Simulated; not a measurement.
## Ge_Sn in SnO2 (P4_2/mnm): charge-transition levels and formation energies

Wanted: the transition levels of a substitutional impurity in SnO2 (P4_2/mnm), from a cell of 72 host atoms with 1 Sn taken out and 1 Ge put in.

Main program and level: unnamed code; place-levels on r2SCAN runs: charge-transition levels and formation energies with image-charge correction and potential alignment at the atomic sites; PAW set soft_1.

**What experiment says.**

For SnO2, rutile (bulk crystal), “Study on the Photocatalytic Properties of Flower-Shaped SnO2” (2022, pmc:9565917) quotes earlier work: band gap (experimental gap quoted from earlier work) 3.6 eV [literature value quoted in passing in the paper's theory part; sample, method and …].

This is a report of a sequence of runs, with most program output left out.

## Step 1: The structure

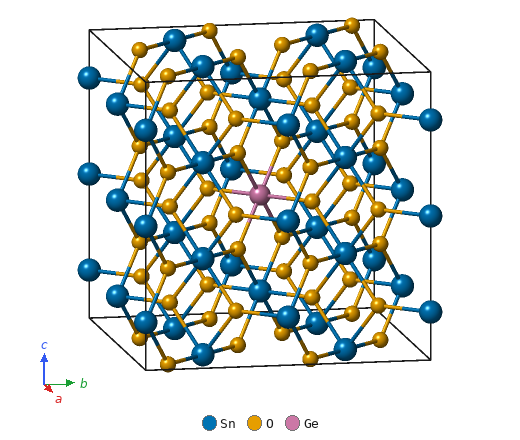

Start, viewed slightly off an axis; tin blue, oxygen orange, germanium pink. Some periodic images of atoms are drawn too.

The cell holds 72 atoms: 23 Sn, 48 O and 1 Ge. Its edges and angles: a = 9.516 Å, b = 9.516 Å, c = 9.602 Å, α = 90.0°, β = 90.0°, γ = 90.0°. It derives from SnO2 (space group P4_2/mnm). Nearest the centre at fractional (0.500, 0.500, 0.667): Ge68 at 0.00 Å, O71 at 2.06 Å, O18 at 2.06 Å, O28 at 2.07 Å, O45 at 2.07 Å, O34 at 2.07 Å, O51 at 2.07 Å, Sn62 at 3.20 Å.

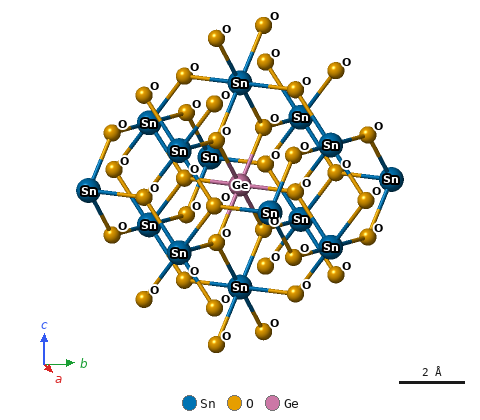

The atoms within 5 Å of the centre.

Screening for the image-charge correction: ε∞ = (4.60, 4.60, 4.91), ε0 = (13.48, 13.48, 10.42), from a response run on this crystal (DFPT, PBEsol) at that run's own cell.

The cell's shortest repeat is 9.5 Å.

## Step 2: Charge states

Levels follow from differences of total energies between charge states, each relaxed by itself.

Random displacements of about 0.05 Å break the site symmetry at the start, so that the relaxation can reach a distorted minimum if there is one. Forces are taken at one point at (¼, ¼, ¼). The cell holds 1 electron more than the neutral one, with a uniform background that keeps it neutral on the whole. The electron count is odd, so at least one spin is unpaired; this run locks the moment at 1 μB.

The sampling was tested on the host first: at the k-points planned (1x1x1 shifted 0.25 0.25 0.25) its energy lies 0.000 eV an atom from the dense-mesh value, under the bound of 0.02 eV set for this test; that bounds the host's error, not the defect's.

One of the inputs; charge, spin and start change from state to state.

Input file qm1_M1.relax/input.yaml:

```yaml
crystal:
  lattice:
    - [4.75775154, 0.0, 0.0]
    - [0.0, 4.75775154, 0.0]
    - [0.0, 0.0, 3.20068146]
  atoms:
    - { symbol: Sn, position: [0.5, 0.5, 0.5] }
    - { symbol: Sn, position: [0.0, 0.0, 0.0] }
    - { symbol: O, position: [0.19405723, 0.80594277, 0.5] }
    - { symbol: O, position: [0.80594277, 0.19405723, 0.5] }
    - { symbol: O, position: [0.30594277, 0.30594277, 0.0] }
    - { symbol: O, position: [0.69405723, 0.69405723, 0.0] }
  supercell: [2, 2, 3]
  defects: [{ substitution: { at: 67, symbol: Ge } }]
total_charge: -1
basis:
  ecutwfc: 500
  xc_grid: 2
hamiltonian:
  xc: r2scan
  pseudopotentials: { kind: paw, paw: { folder: soft_1 } }
kpoints:
  mp_grid: { grid: [1, 1, 1], shift: [0.25, 0.25, 0.25] }
magnetization:
  spin_polarized: true
  initial_magnetization: 1
  spin_locking: { lock_magnetization: hard }
scf:
  occupations: { method: fixed }
  max_iter: 60
output:
  forces: true
  charged_corrections: { epsilon: [4.6, 4.6, 4.91], static_epsilon: [13.48, 13.48, 10.42] }
relax:
  f_tol: 0.02
  max_steps: 80
  random_displacement: { amplitude: 0.05, seed: 9049 }
checkpoint:
  write: "../qm1_M1.relax.run"
  compress: false
  write_wavefunctions: true
  write_every: 100000
```

Launch:

```sh
$ dft run input.yaml --threads 4 --pin off --max-ram 15073MiB --backend cpu --events-out ev --progress --plain --runs-dir out
```

The relaxed structure is kept and the sampling changed to a 2×2×2 shifted mesh.

The run of this state that the levels use, under r2SCAN:

Input file qm1_M1.point/input.yaml:

```yaml
crystal:
  checkpoint: "../qm1_M1.relax.run"
  host: checkpoint
total_charge: -1
basis:
  ecutwfc: 500
  xc_grid: 2
hamiltonian:
  xc: r2scan
  pseudopotentials: { kind: paw, paw: { folder: soft_1 } }
kpoints:
  mp_grid: { grid: [2, 2, 2], shift: [0.5, 0.5, 0.5] }
magnetization:
  spin_polarized: true
  initial_magnetization: 1
  spin_locking: { lock_magnetization: hard }
scf:
  occupations: { method: fermi_dirac, width: 0.01 }
  max_iter: 60
output:
  forces: true
  eigenvalues: true
  charged_corrections:
    epsilon: [4.6, 4.6, 4.91]
    static_epsilon: [13.48, 13.48, 10.42]
    defect_position: [0.5, 0.5, 0.666667]
  eigenstates: { localisation: true }
  populations: true
  efg: {}
  band_densities: [{ bands: [v1, v1] }, { bands: [c1, c1] }]
  write_density: true
  write_potential: true
  volumetric_format: npy
  elf: true
checkpoint:
  read: "../qm1_M1.relax.run"
  write: "../qm1_M1.point.run"
  compress: false
  write_wavefunctions: false
  write_every: 100000
```

Relaxations under r2SCAN at one point at (¼, ¼, ¼); times on 4 threads of Arm Neoverse V1, shared host:

```csv
charge,moment (μB),occupations,outcome,steps,largest displacement against the far atoms (Å),time
−1,1,fixed,converged,5,0.13,6.1 min
0,0,fixed,converged,6,0.13,3.2 min
+1,1,fixed,converged,5,0.14,6.1 min
```

Single points under r2SCAN at a 2×2×2 shifted mesh; times on 4 threads of Arm Neoverse V1, shared host:

```csv
charge,moment (μB),occupations,outcome,time
−1,1,fermi-dirac,converged,7.7 min
0,0,fermi-dirac,converged,2.9 min
+1,1,fermi-dirac,converged,7 min
```

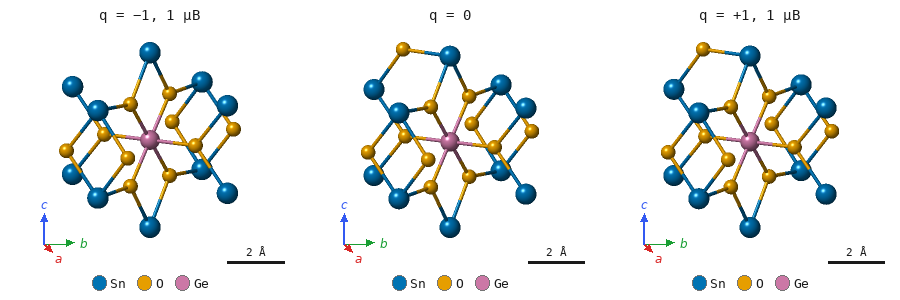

The structures near the centre after relaxation with r2SCAN, by charge.

Distances (Å) from Ge68 to the nearest atoms after relaxation with r2SCAN:

```csv
charge,moment (μB),1.,2.,3.,4.,5.,6.
−1,1,O 1.94,O 1.94,O 1.94,O 1.94,O 1.95,O 1.95
0,0,O 1.94,O 1.94,O 1.94,O 1.94,O 1.95,O 1.95
+1,1,O 1.93,O 1.93,O 1.93,O 1.93,O 1.94,O 1.94
```

## Step 3: place-levels, r2SCAN

A charged cell interacts with its images and the background, and its potential has another zero than the host's. place-levels removes the first by a point-charge model, screened by the static dielectric constant since the ions have relaxed around the charge, and the second by comparing potentials at atoms far from the defect.

The host is a run of the defect-free crystal in the same cutoffs, grids and k-points, so that basis and sampling errors cancel in part in the differences. The host is run in a cell of 6 atoms on a matching mesh. Its band edges are searched through the zone by a band path, so the gap is smaller than, or equal to, that on the mesh. Chemical potentials are energies per atom of Sn (alpha-Sn (diamond)) and Ge (diamond), run with the same functional and cutoff.

Input file levels.point.yaml:

```yaml
host:
  run: host.point.run
states: [qm1_M1.point.run, q0.point.run, qp1_M1.point.run]
geometry_from:
  qm1_M1.point.run: qm1_M1.relax.run
  q0.point.run: q0.relax.run
  qp1_M1.point.run: qp1_M1.relax.run
  host.point.run: host.relax.run
chemical_potentials:
  Sn:
    energy: -6038.703821
    dataset: <sha256 of the dataset>
  Ge:
    energy: -4302.915218
    dataset: "<sha256 of the dataset>"
epsilon: [4.6, 4.6, 4.91]
static_epsilon: [13.48, 13.48, 10.42]
vertical:
  - { from: qm1_M1.point.run, to: qm1_M1.point_neutral.run }
  - { from: qp1_M1.point.run, to: qp1_M1.point_neutral.run }
```

Launch:

```sh
$ dft place-levels levels.point.yaml -- --threads 4 --pin off --max-ram 15073MiB
```

It took 0.38 s on 4 threads of Arm Neoverse V1, shared host.

Levels between the charges placed, in eV above the valence top:

```csv
,gap (eV),(+1/0),(0/−1)
r2SCAN,1.80,0.00,1.81
```

Corrections by state:

```csv
charge,moment (μB),image terms and alignment (eV),band filling (eV),ε used,"over the lowest of its charge, as the program ranks them, band filling apart (eV)"
+1,1.0,-0.051,-0.193,"principal values (10.42, 13.48, 13.48)",0.000
0,0.0,0.000,-,-,0.000
−1,1.0,0.228,-1.045,"principal values (10.42, 13.48, 13.48)",0.000
```

The charged structures listed were also run neutral, and place-levels reads from each pair, by the potential or the spins, how wide the charge is by which they differ; that can be the carrier of either run.

```csv
charge,rms radius (Å),spread where it is widest against the cell (Å),wide from (Å),reading
+1,4.8,2.86,1.65,wide
−1,7.7,4.64,1.66,wide
```

The neutral runs of these pairs need not share the spin of the lowest neutral state, and very wide values only mean spread over the cell.

From the program's caveats on the states, each cut to its opening words:

- charge +1 (1 μB): it parts from the run at its places by a charge that spreads by about 2.9 Å along one vector (1.6 Å or more is wide), by its potential at epsilon [4.6, 4.6, [...]
- charge +1 (1 μB): a band-filling correction moves a carrier to the host's band edge, which changes its energy by -0.193 eV
- charge +1 (1 μB), −1 (1 μB): flagged: stability check not made
- charge −1 (1 μB): it parts from the run at its places by a charge that spreads by about 4.6 Å along one vector (1.7 Å or more is wide), by its potential at epsilon [4.6, 4.6, [...]
- charge −1 (1 μB): a band-filling correction moves a carrier to the host's band edge, which changes its energy by -1.045 eV
- charge −1 (1 μB): its alignment with the host at atomic sites is doubtful: the mean over the far sites moves by -0.0535 eV from their farther parts to their nearer, more than [...]

The host's formation energy from the elements is -1.867 eV per atom; it sets how far the chemical potentials can move.

Formation energies (eV), O-rich (Δμ(O) = 0.00 eV, Δμ(Sn) = -5.60 eV, Δμ(Ge) = 0.00 eV):

```csv
charge,Fermi level at the valence top,at the conduction bottom
+1,-4.88,-3.09
0,-4.89,-4.89
−1,-3.08,-4.87
```

Formation energies (eV), Sn-rich (Δμ(Sn) = 0.00 eV, Δμ(O) = -2.80 eV, Δμ(Ge) = 0.00 eV):

```csv
charge,Fermi level at the valence top,at the conduction bottom
+1,0.72,2.51
0,0.71,0.71
−1,2.52,0.73
```

## Step 4: The same at the relaxations' own k-points

The relaxations' own energies give the levels at their sampling, for comparison.

Input file levels.relax_mesh.yaml:

```yaml
host:
  run: host.relax.run
states: [qm1_M1.relax.run, q0.relax.run, qp1_M1.relax.run]
chemical_potentials:
  Sn:
    energy: -6038.703821
    dataset: <sha256 of the dataset>
  Ge:
    energy: -4302.915218
    dataset: "<sha256 of the dataset>"
```

Launch:

```sh
$ dft place-levels levels.relax_mesh.yaml -- --threads 4 --pin off --max-ram 15073MiB
```

Run time: 0.13 s. Hardware: 4 threads.

Levels between neighbouring charges, in eV above the valence top:

```csv
,gap (eV),(+1/0),(0/−1)
"one point at (¼, ¼, ¼)",1.80,0.00,1.81
a 2×2×2 shifted mesh,1.80,0.00,1.81
```

Going from one point at (¼, ¼, ¼) to a 2×2×2 shifted mesh moves formation energies against the elements by up to 0.00 eV; band-filling terms, which differ between samplings, are in these energies.

## Step 5: What came out

```json
{
  "gap of the host": "1.80 eV (r2SCAN)",
  "level (plus 1/0)": "0.00 eV below the valence top (-0.20 eV above the valence top without the band-filling term)",
  "level (0/minus 1)": "1.81 eV above the valence top, past the conduction bottom (2.85 eV above the valence top without the band-filling term)",
  "lowest of the charges placed, just above the valence top (0.02 eV)": "0",
  "lowest of the charges placed, just below the conduction bottom (0.02 eV)": "0",
  "lowest formation energy at mid-gap of the charges run, O-rich": "-4.89 eV",
  "lowest formation energy at mid-gap of the charges run, Sn-rich": "0.71 eV"
}
```

In words: Of the charges placed (−1, 0 and +1), 0 is the lowest from 0.02 eV above the valence top to 0.02 eV below the conduction bottom, a gap of 1.80 eV. States placed: +1 at 1 μB; 0 at 0 μB; −1 at 1 μB. Other spin states or structures, where not listed, weren't placed. The program finds carriers beyond a band edge of the host and adds a band-filling term at charge −1 (-1.04 eV) and +1 (-0.19 eV); steps to such a charge show no bound level, and a defect level inside a band would be read the same way. Ge is taken at its element; compounds, which aren't counted here, bound the chemical potentials and would shift these formation energies. The lowest formation energy (O-rich) is negative across the gap, so the defect would form by itself: these chemical potentials lie beyond what competing compounds allow, or the host is unstable against it. Going from one point at (¼, ¼, ¼) to a 2×2×2 shifted mesh moves formation energies against the elements by up to 0.00 eV; band-filling terms, which differ between samplings, are in these energies. The program doubts the alignment of potentials for at least one state, a sign that the cell is small. Limits: r2SCAN makes the gap too small and tends to spread out bound carriers; where a gas molecule sets a chemical potential or the host's formation energy, its binding is uncorrected; spin–orbit coupling, which can matter with heavy atoms, is left out.

Computed beside measured:

```
                             quantity  measured           r2SCAN
band gap (least gap of the host) (eV)       3.6  1.80 (-1.80 eV)
```

Measured values from pmc:9565917 (2022).

**Verdict.** The band gap is off by -1.80 eV. Local and semilocal functionals usually give gaps below the measured ones. Spin-orbit coupling, left out here, can change the gap with such heavy elements. Zero-point and thermal motion shift the measured gap.

[Logs are printed without paths, hosts, clocks, repeated set-up lines and the standing remarks that a program may print on its own settings, such as how far it seeks lower states.]

[Hosts, paths, dates, database ids (printed as entryN), source tags and the programs' standing remarks are cut or masked in the printed files.]

[Where a table of states has a column of steps, it counts the stored structures, which are thinned; the runs took as many ionic steps or more.]

[A defect's name tells the site on which it was built; relaxed atoms can leave that site.]

[For some hosts the program warned that the k-mesh of the response run may be too coarse for force constants and the static dielectric constant; such warnings are not shown here.]
